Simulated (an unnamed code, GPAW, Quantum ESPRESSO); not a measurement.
# Monolayer T-TiI2: surface electronic structure, part 4 of 7

Aim: the bands that angle-resolved photoemission would see on monolayer T-TiI2, and the vacuum level. Spin–orbit coupling is left out of the bands unless a step names it.

unnamed code, Quantum ESPRESSO 7.5 and GPAW 26.7.0; DFT, LDA, plane-wave PAW, default files, scalar-relativistic (the session's first sound run).

So far, work function, upper face (eV): step 3 (relaxing the atoms, LDA) 3.72; step 4 (layer-resolved bands, DOS and potential, LDA) 3.72; step 5 (with PBEsol) 3.51.

## (6) Quantum ESPRESSO: self-consistent run

This step: DFT, LDA, plane waves, ultrasoft GBRV pseudopotentials, scalar-relativistic (Quantum ESPRESSO 7.5).

The main run's cell is run in Quantum ESPRESSO, with other potentials, to see which digits hang on the program.

Contents of scf.in:

```
&control
  calculation = 'scf'
  prefix = 'pes'
  outdir = './tmp'
  pseudo_dir = './pp'
  tprnfor = .true.
/
&system
  ibrav = 0
  nat = 3
  ntyp = 2
  ecutwfc = 40.0
  ecutrho = 200.0
  occupations = 'smearing'
  nbnd = 21
  smearing = 'fd'
  degauss = 0.00367
/
&electrons
  conv_thr = 1.8e-08
  mixing_beta = 0.3
  electron_maxstep = 120
  mixing_mode = 'local-TF'
/
ATOMIC_SPECIES
I 126.9045 i_lda_v1.uspp.F.UPF
Ti 47.8670 ti_lda_v1.4.uspp.F.UPF
CELL_PARAMETERS angstrom
 3.860439905 -0.000000000 0.000000000
 -1.930219952 3.343239027 0.000000000
 0.000000000 0.000000000 18.526505785
ATOMIC_POSITIONS crystal
I 0.333333333 0.666666667 0.589723053
Ti -0.000000000 -0.000000000 0.500000000
I 0.666666667 0.333333333 0.410276947
K_POINTS automatic
12 12 1 0 0 0
```

Launch:

```console
$ OMP_NUM_THREADS=1 mpirun -n 4 pw.x -nk 4 -in scf.in > scf.out
```

The log of the run:

```text
Program PWSCF v.7.5 starts

     This program is part of the open-source Quantum ESPRESSO suite
     for quantum simulation of materials; please cite
         "P. Giannozzi et al., J. Phys.:Condens. Matter 21 395502 (2009);
         "P. Giannozzi et al., J. Phys.:Condens. Matter 29 465901 (2017);
         "P. Giannozzi et al., J. Chem. Phys. 152 154105 (2020);
          URL
     in publications or presentations arising from this work. More details at

     Parallel version (MPI & OpenMP), running on       4 processor cores
     Number of MPI processes:                 4
     Threads/MPI process:                     1

     MPI processes distributed on     1 nodes
     98209 MiB available memory on the printing compute node when the environment starts

     Current dimensions of program PWSCF are:
     Max number of different atomic species (ntypx) = 10
     Max number of k-points (npk) =  40000
     Max angular momentum in pseudopotentials (lmaxx) =  4
     Message from routine setup:
     using ibrav=0 with symmetry is DISCOURAGED, use correct ibrav instead

     K-points division:     npool     =       4
     Subspace diagonalization in iterative solution of the eigenvalue problem:
     a serial algorithm will be used

     G-vector sticks info
     --------------------
     sticks:   dense  smooth     PW     G-vecs:    dense   smooth      PW
     Sum         745     583    169                77257    55203    8789

     Using Slab Decomposition

     bravais-lattice index     =            0
     lattice parameter (alat)  =       7.2952  a.u.
     unit-cell volume          =    1613.5943 (a.u.)^3
     number of atoms/cell      =            3
     number of atomic types    =            2
     number of electrons       =        26.00
     number of Kohn-Sham states=           21
     kinetic-energy cutoff     =      40.0000  Ry
     charge density cutoff     =     200.0000  Ry
     scf convergence threshold =      1.8E-08
     mixing beta               =       0.3000
     number of iterations used =            8  local-TF  mixing
     Exchange-correlation=  SLA  PZ   NOGX NOGC
                           (   1   1   0   0   0   0   0)

     celldm(1)=   7.295174  celldm(2)=   0.000000  celldm(3)=   0.000000
     celldm(4)=   0.000000  celldm(5)=   0.000000  celldm(6)=   0.000000

     crystal axes: (cart. coord. in units of alat)
               a(1) = (   1.000000  -0.000000   0.000000 )
               a(2) = (  -0.500000   0.866025   0.000000 )
               a(3) = (   0.000000   0.000000   4.799066 )

     reciprocal axes: (cart. coord. in units 2 pi/alat)
               b(1) = (  1.000000  0.577350 -0.000000 )
               b(2) = (  0.000000  1.154701 -0.000000 )
               b(3) = ( -0.000000 -0.000000  0.208374 )

     PseudoPot. # 1 for I  read from file:
     ./pp/i_lda_v1.uspp.F.UPF
     Pseudo is Ultrasoft + core correction, Zval =  7.0
     Generated by new atomic code, or converted to UPF format
     Using radial grid of  893 points,  6 beta functions with:
                l(1) =   0
                l(2) =   0
                l(3) =   1
                l(4) =   1
                l(5) =   2
                l(6) =   2
     Q(r) pseudized with  8 coefficients,  rinner =    1.500   1.500   1.500
                                                       1.500   1.500

     PseudoPot. # 2 for Ti read from file:
     ./pp/ti_lda_v1.4.uspp.F.UPF
     Pseudo is Ultrasoft + core correction, Zval = 12.0
     Generated by new atomic code, or converted to UPF format
     Using radial grid of  851 points,  6 beta functions with:
                l(1) =   0
                l(2) =   0
                l(3) =   1
                l(4) =   1
                l(5) =   2
                l(6) =   2
     Q(r) pseudized with  6 coefficients,  rinner =    1.000   1.000   1.000
                                                       1.000   1.000

     atomic species   valence    mass     pseudopotential
     I                 7.00   126.90450     I ( 1.00)
     Ti               12.00    47.86700     Ti( 1.00)

     12 Sym. Ops., with inversion, found

   Cartesian axes

     site n.     atom                  positions (alat units)
         1        I      tau(   1) = (  -0.0000000   0.5773503   2.8301198  )
         2        Ti     tau(   2) = (   0.0000000   0.0000000   2.3995330  )
         3        I      tau(   3) = (   0.5000000   0.2886751   1.9689461  )

     number of k points=    19  Fermi-Dirac smearing, width (Ry)=  0.0037
                       cart. coord. in units 2pi/alat
        k(    1) = (   0.0000000   0.0000000   0.0000000), wk =   0.0138889
        k(    2) = (   0.0000000   0.0962250   0.0000000), wk =   0.0833333
        k(    3) = (   0.0000000   0.1924501   0.0000000), wk =   0.0833333
        k(    4) = (   0.0000000   0.2886751   0.0000000), wk =   0.0833333
        k(    5) = (   0.0000000   0.3849002   0.0000000), wk =   0.0833333
        k(    6) = (   0.0000000   0.4811252   0.0000000), wk =   0.0833333
        k(    7) = (   0.0000000  -0.5773503   0.0000000), wk =   0.0416667
        k(    8) = (   0.0833333   0.1443376   0.0000000), wk =   0.0833333
        k(    9) = (   0.0833333   0.2405626   0.0000000), wk =   0.1666667
        k(   10) = (   0.0833333   0.3367877   0.0000000), wk =   0.1666667
        k(   11) = (   0.0833333   0.4330127   0.0000000), wk =   0.1666667
        k(   12) = (   0.0833333   0.5292377   0.0000000), wk =   0.1666667
        k(   13) = (   0.1666667   0.2886751   0.0000000), wk =   0.0833333
        k(   14) = (   0.1666667   0.3849002   0.0000000), wk =   0.1666667
        k(   15) = (   0.1666667   0.4811252   0.0000000), wk =   0.1666667
        k(   16) = (   0.1666667   0.5773503   0.0000000), wk =   0.0833333
        k(   17) = (   0.2500000   0.4330127   0.0000000), wk =   0.0833333
        k(   18) = (   0.2500000   0.5292377   0.0000000), wk =   0.1666667
        k(   19) = (   0.3333333   0.5773503   0.0000000), wk =   0.0277778

     Dense  grid:    77257 G-vectors     FFT dimensions: (  36,  36, 160)

     Smooth grid:    55203 G-vectors     FFT dimensions: (  30,  30, 144)

     Check: negative core charge=   -0.000003

     Initial potential from superposition of free atoms

     starting charge      24.9998, renormalised to      26.0000

     negative rho (up, down):  3.742E-03 0.000E+00
     Starting wfcs are   18 randomized atomic wfcs +    3 random wfcs

[...]
Davidson diagonalization with overlap
     ethr =  2.68E-06,  avg # of iterations =  5.5

     negative rho (up, down):  4.279E-03 0.000E+00

     total energy              =    -248.76326203 Ry
     estimated scf accuracy    <       0.00135066 Ry

     iteration # 11     ecut=    40.00 Ry     beta= 0.30
     Davidson diagonalization with overlap
     ethr =  2.68E-06,  avg # of iterations =  5.1

     negative rho (up, down):  3.636E-03 0.000E+00

     total energy              =    -248.76335385 Ry
     estimated scf accuracy    <       0.00032937 Ry

     iteration # 12     ecut=    40.00 Ry     beta= 0.30
     Davidson diagonalization with overlap
     ethr =  1.27E-06,  avg # of iterations =  2.1

     negative rho (up, down):  3.297E-03 0.000E+00

     total energy              =    -248.76341113 Ry
     estimated scf accuracy    <       0.00000766 Ry

     iteration # 13     ecut=    40.00 Ry     beta= 0.30
     Davidson diagonalization with overlap
     ethr =  2.95E-08,  avg # of iterations =  4.1

     negative rho (up, down):  3.103E-03 0.000E+00

     total energy              =    -248.76340967 Ry
     estimated scf accuracy    <       0.00001987 Ry

     iteration # 14     ecut=    40.00 Ry     beta= 0.30
     Davidson diagonalization with overlap
     ethr =  2.95E-08,  avg # of iterations =  3.7

     negative rho (up, down):  3.131E-03 0.000E+00

     total energy              =    -248.76341163 Ry
     estimated scf accuracy    <       0.00000070 Ry

     iteration # 15     ecut=    40.00 Ry     beta= 0.30
     Davidson diagonalization with overlap
     ethr =  2.69E-09,  avg # of iterations =  3.7

     negative rho (up, down):  3.136E-03 0.000E+00

     total energy              =    -248.76341183 Ry
     estimated scf accuracy    <       0.00000003 Ry

     iteration # 16     ecut=    40.00 Ry     beta= 0.30
     Davidson diagonalization with overlap
     ethr =  1.34E-10,  avg # of iterations =  4.3

     negative rho (up, down):  3.147E-03 0.000E+00

     End of self-consistent calculation

          k = 0.0000 0.0000 0.0000 (  6977 PWs)   bands (ev):

   -56.4079 -33.0404 -33.0404 -32.9379 -14.5523 -13.9097  -5.5154  -3.0684
    -3.0371  -3.0371  -1.5773  -1.5773   0.4392   0.4392   0.5611   2.2605
     2.2605   3.0928   3.8462   3.9212   4.0345

          k = 0.0000 0.0962 0.0000 (  6945 PWs)   bands (ev):

   -56.4078 -33.0430 -33.0409 -32.9372 -14.4990 -13.8816  -5.4472  -3.4857
    -3.0447  -2.7666  -2.0533  -1.7293   0.4286   0.5687   0.6832   2.0042
     2.2166   3.3009   3.9438   4.1834   4.3912

          k = 0.0000 0.1925 0.0000 (  6907 PWs)   bands (ev):

   -56.4073 -33.0504 -33.0426 -32.9353 -14.3471 -13.8030  -5.2573  -3.9984
    -3.0699  -3.0142  -2.6826  -2.0619   0.2960   0.8213   0.9210   1.7366
     2.1532   3.7252   4.2010   4.5768   4.9952

          k = 0.0000 0.2887 0.0000 (  6897 PWs)   bands (ev):

   -56.4066 -33.0604 -33.0448 -32.9327 -14.1222 -13.6924  -5.0266  -4.5405
    -3.9192  -3.1161  -2.8038  -2.4077   0.0955   1.0226   1.1277   1.8108
     2.1685   4.1318   4.4039   4.9231   5.0350

          k = 0.0000 0.3849 0.0000 (  6865 PWs)   bands (ev):

   -56.4059 -33.0703 -33.0470 -32.9301 -13.8695 -13.5807  -5.2709  -4.9202
    -4.2167  -3.1805  -3.0458  -2.6771  -0.0839   1.1392   1.3015   2.1489
     2.2543   3.7996   4.5667   5.0071   5.2285

          k = 0.0000 0.4811 0.0000 (  6880 PWs)   bands (ev):

   -56.4054 -33.0776 -33.0486 -32.9282 -13.6510 -13.5096  -5.7768  -5.1812
    -3.9465  -3.3194  -3.2444  -2.8350  -0.1961   1.2055   1.4233   2.3360
     2.4971   3.4931   4.0795   5.1728   5.5921

          k = 0.0000-0.5774 0.0000 (  6880 PWs)   bands (ev):

   -56.4052 -33.0803 -33.0492 -32.9275 -13.5299 -13.5190  -5.9721  -5.2838
    -3.6880  -3.5454  -3.2723  -2.8848  -0.2342   1.2292   1.4596   2.3672
     2.6113   3.5360   3.8112   4.9661   5.8814

          k = 0.0833 0.1443 0.0000 (  6915 PWs)   bands (ev):

   -56.4074 -33.0479 -33.0422 -32.9359 -14.3963 -13.8282  -5.3176  -3.8475
    -3.0843  -2.7028  -2.6804  -2.0191   0.4871   0.5757   0.9102   1.8356
     2.0806   3.6121   4.1254   4.4639   5.0251

          k = 0.0833 0.2406 0.0000 (  6898 PWs)   bands (ev):

[...]
2.0059   4.0424   4.4238   4.9095   5.3328

          k = 0.0833 0.3368 0.0000 (  6889 PWs)   bands (ev):

[...]
2.1995   4.2808   4.6387   5.1207   5.2827

          k = 0.0833 0.4330 0.0000 (  6884 PWs)   bands (ev):

[...]
2.4651   3.8346   4.5943   5.2980   5.4612

          k = 0.0833 0.5292 0.0000 (  6890 PWs)   bands (ev):

[...]
2.5859   3.7004   4.1891   5.2771   5.8707

          k = 0.1667 0.2887 0.0000 (  6907 PWs)   bands (ev):

[...]
2.1513   4.4864   4.6946   5.3644   5.4379

          k = 0.1667 0.3849 0.0000 (  6908 PWs)   bands (ev):

[...]
2.4327   4.4922   5.0025   5.1841   5.7725

          k = 0.1667 0.4811 0.0000 (  6884 PWs)   bands (ev):

[...]
2.5430   4.1608   4.8324   5.4647   6.1679

          k = 0.1667 0.5774 0.0000 (  6880 PWs)   bands (ev):

   -56.4051 -33.0768 -33.0555 -32.9269 -13.4820 -13.4771  -5.7342  -5.1485
    -3.9629  -3.6754  -3.5631  -3.4825   0.3290   1.2074   1.3219   1.9749
     2.5038   4.1339   4.6148   5.7339   6.0272

          k = 0.2500 0.4330 0.0000 (  6889 PWs)   bands (ev):

   -56.4052 -33.0725 -33.0570 -32.9275 -13.5952 -13.4644  -5.3491  -5.0358
    -4.2026  -3.8180  -3.7125  -3.2660   0.7117   0.8356   1.3255   1.7945
     2.5188   4.6212   4.7789   5.5295   6.1498

          k = 0.2500 0.5292 0.0000 (  6880 PWs)   bands (ev):

   -56.4050 -33.0728 -33.0611 -32.9266 -13.4737 -13.4329  -5.4413  -5.0296
    -4.5073  -3.9631  -3.6284  -3.4431   0.7042   1.0650   1.2544   1.8956
     2.3810   4.4215   5.0441   5.4505   6.7260

          k = 0.3333 0.5774 0.0000 (  6864 PWs)   bands (ev):

   -56.4049 -33.0678 -33.0678 -32.9262 -13.4253 -13.4253  -5.1748  -4.9588
    -4.9588  -4.1530  -3.5268  -3.5268   0.9325   1.0835   1.0835   2.0990
     2.0990   4.4257   5.3882   5.3882   6.3836

     the Fermi energy is     0.6404 ev

!    total energy              =    -248.76341185 Ry
     estimated scf accuracy    <       0.00000001 Ry
     smearing contrib. (-TS)   =      -0.00179655 Ry
     internal energy E=F+TS    =    -248.76161530 Ry

     The total energy is F=E-TS. E is the sum of the following terms:
     one-electron contribution =    -660.69252528 Ry
     hartree contribution      =     332.32540061 Ry
     xc contribution           =    -112.91671289 Ry
     ewald contribution        =     192.52222226 Ry

     convergence has been achieved in  16 iterations

     negative rho (up, down):  3.147E-03 0.000E+00

     Forces acting on atoms (cartesian axes, Ry/au):

     atom    1 type  1   force =     0.00000000    0.00000000    0.00404025
     atom    2 type  2   force =    -0.00000000    0.00000000    0.00000000
     atom    3 type  1   force =    -0.00000000   -0.00000000   -0.00404025

     Total force =     0.005714     Total SCF correction =     0.000117

     XML data file, charge density, pseudopotentials, collected wavefunctions

     Called by init_run:

     Called by electrons:

     Called by c_bands:

     Called by *egterg:

     Called by h_psi:
                                        0.00s GPU  (     422 calls)

     General routines

     Parallel routines

=------------------------------------------------------------------------------=
   JOB DONE.
=------------------------------------------------------------------------------=
```

This step gave:

| Item | Value |
| --- | --- |
| free energy | -3384.5986 eV |
| Fermi energy | 0.6404 eV |

## (7) Quantum ESPRESSO: planar potential

pp.x writes the bare plus Hartree potential and average.x takes its planar mean, whose flat part in the vacuum is the vacuum level.

Contents of pp.in:

```
&inputpp
  prefix = 'pes'
  outdir = './tmp'
  filplot = 'v.dat'
  plot_num = 11
/
```

Contents of average.in:

```
1
v.dat
1.0
400
3
3.779
```

Launch:

```console
$ OMP_NUM_THREADS=1 pp.x -in pp.in > pp.out
$ OMP_NUM_THREADS=1 average.x < average.in > average.out
```

The log of the run:

```text
[banner, memory and clock lines left out]
Program POST-PROC v.7.5 starts

          URL

     ./tmp/pes.save/

     IMPORTANT: XC functional enforced from input :
     Exchange-correlation= PZ
                           (   1   1   0   0   0   0   0)
     Any further DFT definition will be discarded
     Please, verify this is what you really want

     G-vector sticks info

     Check: negative core charge=   -0.000003

     negative rho (up, down):  3.147E-03 0.000E+00

     Calling punch_plot, plot_num =  11
     Writing data to file  v.dat
     Message from routine chdens:
     namelist plot not found or invalid, exiting
```

This step gave:

| Item | Value |
| --- | --- |
| work function, upper face | 3.737 eV |
| work function, lower face | 3.737 eV |

From the Fermi level. Planar mean, electrostatic potential against z:

```csv
z (Å),"planar mean, electrostatic potential (eV)"
0,3.74
2,3.74
4,3.74
6,3.20
8,-12.1
10,-5.04
12,1.20
14,3.73
16,3.74
18,3.74
```

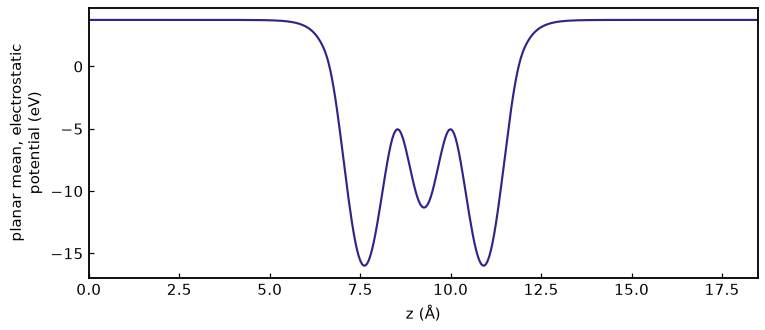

Planar mean, electrostatic potential against z.

[end of part 4 of 7]

[Logs are printed without paths, hosts, clocks, repeated set-up lines and the standing remarks that a program may print on its own settings, such as how far it seeks lower states.]

[Hosts, paths, dates, database ids (printed as entryN), source tags and the programs' standing remarks are cut or masked in the printed files.]

[Maps of the electrostatic potential energy from the unnamed code leave out the sawtooth potential of an applied field or a dipole correction, so their vacuum need not be flat; work functions include it.]
